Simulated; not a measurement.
**B2H (quartet): correlated methods under varied settings at a displaced geometry (v1)**

What do other methods, bases and active spaces give for B2H (quartet) at this geometry, and how long do they take?

Method: the settings change from run to run; program: unnamed code, Gaussian basis.

### Step 1. The system

The geometry is a PBE0/def2-TZVP stationary point (not a proven minimum) with its atoms shifted at random (size 0.040 Å).

3 atoms, charge 0, spin multiplicity 4.

Atoms are counted from 1 here; the program's logs count them from 0.

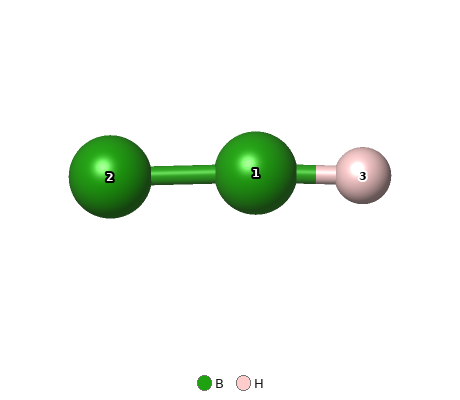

The geometry (boron green, hydrogen pink); atoms are numbered from 1 in the order of the file.

### Step 2. CASSCF(3,4)/STO-3G

Contents of in.yaml:

```yaml
crystal:
  periodic: [false, false, false]
  atoms:
    - {symbol: B, position_ang: [-0.015433, -0.009008, 0.135700]}
    - {symbol: B, position_ang: [-0.016266, -0.025151, -1.395880]}
    - {symbol: H, position_ang: [0.031698, 0.034159, 1.260180]}
basis:
  gaussian: {orbitals: STO-3G}
magnetization: {spin_polarized: false, initial_magnetization: 3}
correlation: {active_space: {window: {electrons: 3, orbitals: 4}}}
scf: {lower_state_search: off}
```

Command:

```bash
> dft run in.yaml --threads 1 --pin off --events-out ev --progress --plain --max-ram 2393MiB
```

Standard output:

```text
Functional definition: HF
  name "HF"
  cite "Fock, Z. Phys. 61, 126 (1930) doi:10.1007/BF01340294"
  parent pbe
  exchange = exact_x
  correlation = 0
these checks for a lower state are left out or cut short: stability, starts, cluster_reference, orbital_swaps, neighbouring_geometries, increment
137 factors; integrals over basis functions are off by at most 2.4e-4 eV
mean field evaluation 1: about -1334.7204 eV, gradient 9.6e0 eV
mean field evaluation 2: about -1334.7262 eV, gradient 9.5e0 eV
mean field evaluation 4: about -1336.1524 eV, gradient 2.3e0 eV
mean field evaluation 8: about -1336.2046 eV, gradient 1.2e-4 eV
a density is far from that of the atoms, so the factors are made again for it
144 factors; integrals over basis functions are off by at most 1.4e-5 eV
mean field evaluation 16: about -1334.7204 eV, gradient 9.6e0 eV
mean field -1336.20425285 eV, -49.1046005803 hartree, gradient 1.4e-6 eV, S^2 3.750000; 1 other end points of the search recorded, 0 dependent functions left out
reference -1336.20425285 eV, -49.1046005803 hartree; 7, 4 occupied and 4, 7 virtual orbitals, 144 factors
state -1336.20425285 eV, -49.1046005803 hartree
Total energy: -1336.20425285 eV, -49.1046005803 hartree
Checks for a lower state left out: stability, starts, cluster_reference, orbital_swaps, neighbouring_geometries, increment
```

Run time: 0.06 s. Hardware: 1 thread of Intel Xeon 6975P-C, shared host.

From the report: 4 determinants; active occupations 1.00, 1.00, 1.00, 0.00. With so small a space the active step adds no correlation: the energy is the mean field's.

### Step 3. CCSDT(Q)/B on UHF/STO-3G

Contents of in.yaml:

```yaml
crystal:
  periodic: [false, false, false]
  atoms:
    - {symbol: B, position_ang: [-0.015433, -0.009008, 0.135700]}
    - {symbol: B, position_ang: [-0.016266, -0.025151, -1.395880]}
    - {symbol: H, position_ang: [0.031698, 0.034159, 1.260180]}
basis:
  gaussian: {orbitals: STO-3G}
magnetization: {spin_polarized: true, initial_magnetization: 3}
correlation: {method: ccsdt_q_b, electrons: valence}
accuracy: high
output: {forces: true}
```

Launched as before.

Standard output (excerpt; [...] marks lines left out):

```text
Functional definition: HF
  name "HF"
  cite "Fock, Z. Phys. 61, 126 (1930) doi:10.1007/BF01340294"
  parent pbe
[...]
169 factors; integrals over basis functions are off by at most 2.6e-8 eV
[...]
mean field -1336.24254940 eV, -49.1060079526 hartree, gradient 4.5e-8 eV, S^2 3.754684; 3 other end points of the search recorded, 0 dependent functions left out
2 core orbitals not correlated: weight in the atoms' cores, before any rotation towards them, 1.000 or more for the frozen orbitals, at most 0.000 for the correlated occupied ones
reference -1336.24254940 eV, -49.1060079526 hartree; 5, 2 occupied and 4, 7 virtual orbitals, 169 factors
second order -1.48281123 eV of doubles, -0.00000000 eV of singles
cycle   1  -1.84724898 eV  change   -3.6e-1 eV  update   5.5e-2
[...]
cycle  21  -2.08285554 eV  change  -2.0e-10 eV  update  8.6e-10
perturbative correction -0.00605242 eV, -0.0002224225 hartree
[...]
Total energy: -1338.33145736 eV, -49.1827739045 hartree
Atom 0 at    -0.015433    -0.009008     0.135700 Å, force     0.021667    -0.021240    -3.521265 eV/Å
Atom 1 at    -0.016266    -0.025151    -1.395880 Å, force    -0.039138    -0.008025     1.800788 eV/Å
Atom 2 at     0.031698     0.034159     1.260180 Å, force     0.017471     0.029265     1.720477 eV/Å
Dipole moment:    -0.003592    -0.003073    -0.064374 e Å
```

It took 2.5 s on 1 thread of Intel Xeon 6975P-C, shared host.

From the report: ⟨S²⟩ of the determinant 3.755 (pure quartet: 3.75); correlation -2.0889 eV; T1 0.013; largest double amplitude 0.15.

### Step 4. MP2 on UHF/aug-cc-pVDZ

Changes to in.yaml since step 3:

```diff
@@ -7,6 +7,5 @@
 basis:
-  gaussian: {orbitals: STO-3G}
+  gaussian: {orbitals: aug-cc-pVDZ}
 magnetization: {spin_polarized: true, initial_magnetization: 3}
-correlation: {method: ccsdt_q_b, electrons: valence}
-accuracy: high
+correlation: {method: mp2, electrons: valence}
 output: {forces: true}
```

The command is unchanged.

Standard output (excerpt; [...] marks lines left out):

```text
Functional definition: HF
  name "HF"
  cite "Fock, Z. Phys. 61, 126 (1930) doi:10.1007/BF01340294"
  parent pbe
[...]
543 factors; integrals over basis functions are off by at most 1.3e-3 eV
[...]
mean field -1355.04446832 eV, -49.7969657287 hartree, gradient 2.6e-6 eV, S^2 3.754521; 0 other end points of the search recorded, 0 dependent functions left out
2 core orbitals not correlated: weight in the atoms' cores, before any rotation towards them, 1.000 or more for the frozen orbitals, at most 0.000 for the correlated occupied ones
reference -1355.04446832 eV, -49.7969657287 hartree; 5, 2 occupied and 48, 51 virtual orbitals, 543 factors
second order -2.80613515 eV of doubles, -0.00000000 eV of singles
[...]
Total energy: -1357.85060348 eV, -49.9000892936 hartree
Atom 0 at    -0.015433    -0.009008     0.135700 Å, force     0.027823     0.004022    -1.445579 eV/Å
Atom 1 at    -0.016266    -0.025151    -1.395880 Å, force    -0.044327    -0.033724    -0.381892 eV/Å
Atom 2 at     0.031698     0.034159     1.260180 Å, force     0.016504     0.029703     1.827472 eV/Å
Dipole moment:     0.001713     0.002478     0.130279 e Å
```

It took 0.39 s on 1 thread of Intel Xeon 6975P-C, shared host.

From the report: ⟨S²⟩ of the determinant 3.755 (pure quartet: 3.75).

### Step 5. CCSD(T) on UHF/def2-mTZVP

Changes to in.yaml since step 4:

```diff
@@ -7,5 +7,8 @@
 basis:
-  gaussian: {orbitals: aug-cc-pVDZ}
+  gaussian: {orbitals: def2-mTZVP}
 magnetization: {spin_polarized: true, initial_magnetization: 3}
-correlation: {method: mp2, electrons: valence}
+hamiltonian: {pseudopotentials: {relativity: scalar}}
+correlation: {method: ccsd_t, electrons: all}
+accuracy: high
+scf: {omitted_lower_state_checks: [cluster_reference]}
 output: {forces: true}
```

Launched as before.

Standard output (excerpt; [...] marks lines left out):

```text
Functional definition: HF
  name "HF"
  cite "Fock, Z. Phys. 61, 126 (1930) doi:10.1007/BF01340294"
  parent pbe
[...]
749 factors; integrals over basis functions are off by at most 3.3e-9 eV
[...]
mean field -1355.56339707 eV, -49.8160360085 hartree, gradient 3.5e-8 eV, S^2 3.754745; 0 other end points of the search recorded, 0 dependent functions left out
reference -1355.56339707 eV, -49.8160360085 hartree; 7, 4 occupied and 34, 37 virtual orbitals, 749 factors
second order -3.50349588 eV of doubles, -0.00000000 eV of singles
cycle   1  -3.97052406 eV  change   -4.7e-1 eV  update   5.5e-2
[...]
cycle  21  -4.17420111 eV  change  -5.7e-10 eV  update  7.3e-10
perturbative correction -0.12482280 eV, -0.0045871531 hartree
[...]
Total energy: -1359.86242098 eV, -49.9740222232 hartree
Relativity: scalar
Atom 0 at    -0.015433    -0.009008     0.135700 Å, force     0.017899    -0.007338    -1.905606 eV/Å
Atom 1 at    -0.016266    -0.025151    -1.395880 Å, force    -0.033128    -0.017645     0.457624 eV/Å
Atom 2 at     0.031698     0.034159     1.260180 Å, force     0.015229     0.024983     1.447983 eV/Å
Dipole moment:     0.002171     0.002990     0.150202 e Å
Checks for a lower state left out: cluster_reference
```

Wall time 4.6 s (1 thread of Intel Xeon 6975P-C, shared host).

From the report: ⟨S²⟩ of the determinant 3.755 (pure quartet: 3.75); correlation -4.2990 eV; T1 0.017; largest double amplitude 0.07.

### Step 6. MRCISD+Q(relaxed)(3,6)/def2-SVP

Contents of in.yaml:

```yaml
crystal:
  periodic: [false, false, false]
  atoms:
    - {symbol: B, position_ang: [-0.015433, -0.009008, 0.135700]}
    - {symbol: B, position_ang: [-0.016266, -0.025151, -1.395880]}
    - {symbol: H, position_ang: [0.031698, 0.034159, 1.260180]}
basis:
  gaussian: {orbitals: def2-SVP}
magnetization: {spin_polarized: false, initial_magnetization: 3}
correlation: {method: fic_mrcisd_q_relaxed, electrons: valence, active_space: {window: {electrons: 3, orbitals: 6}}}
```

Same command.

Standard output (excerpt; [...] marks lines left out):

```text
Functional definition: HF
  name "HF"
  cite "Fock, Z. Phys. 61, 126 (1930) doi:10.1007/BF01340294"
  parent pbe
[...]
341 factors; integrals over basis functions are off by at most 1.3e-3 eV
[...]
mean field -1353.73630855 eV, -49.7488917438 hartree, gradient 3.8e-6 eV, S^2 3.750000; 0 other end points of the search recorded, 0 dependent functions left out
reference -1353.73630855 eV, -49.7488917438 hartree; 7, 4 occupied and 26, 29 virtual orbitals, 341 factors
state -1354.15035582 eV, -49.7641077003 hartree
contracted CI cycle   1: correlation 0.00000000 eV, 0.0000000000 hartree, residual 1.33e1 eV
contracted CI cycle   2: correlation -2.89311335 eV, -0.1063199547 hartree, residual 2.25e0 eV
contracted CI cycle   3: correlation -2.99030620 eV, -0.1098917258 hartree, residual 8.08e-1 eV
contracted CI cycle   4: correlation -3.00516542 eV, -0.1104377923 hartree, residual 3.16e-1 eV
contracted CI cycle   5: correlation -3.00780506 eV, -0.1105347973 hartree, residual 1.26e-1 eV
contracted CI cycle   6: correlation -3.00816425 eV, -0.1105479973 hartree, residual 5.01e-2 eV
contracted CI cycle   7: correlation -3.00822881 eV, -0.1105503696 hartree, residual 2.16e-2 eV
contracted CI cycle   8: correlation -3.00823843 eV, -0.1105507233 hartree, residual 8.17e-3 eV
contracted CI cycle   9: correlation -3.00823994 eV, -0.1105507787 hartree, residual 2.64e-3 eV
contracted CI cycle  10: correlation -3.00824009 eV, -0.1105507842 hartree, residual 7.84e-4 eV
state -1354.15035582 eV, -49.7641077003 hartree; corrected -1357.35871708 eV, -49.8820128018 hartree
Total energy: -1357.35871708 eV, -49.8820128018 hartree
```

It took 0.78 s on 1 thread of Intel Xeon 6975P-C, shared host.

From the report: 12 determinants; active occupations 1.00, 0.98, 0.98, 0.02, 0.02, 0.00.

### Step 7. The runs in one table

```csv
level,correlated,functions,energy (eV),time
"CASSCF(3,4)/STO-3G",,11,-1336.2043,0.06 s
CCSDT(Q)/B on UHF/STO-3G,valence,11,-1338.3315,2.5 s
MP2 on UHF/aug-cc-pVDZ,valence,55,-1357.8506,0.39 s
CCSD(T) on UHF/def2-mTZVP (relativity set),all,41,-1359.8624,4.6 s
"MRCISD+Q(relaxed)(3,6)/def2-SVP",valence,33,-1357.3587,0.78 s
```

### Step 8. What came out

| quantity | value |
| --- | --- |
| runs | 5 |
| quickest | CASSCF(3,4)/STO-3G, 0.06 s |
| slowest | CCSD(T) on UHF/def2-mTZVP (relativity set), 4.6 s |

In words: Total energies in different bases, with other cores or another treatment of relativity can't be set against each other. CCSD(T) on UHF/def2-mTZVP (relativity set) took 76 times as long as CASSCF(3,4)/STO-3G; the jobs differ in more than the method.
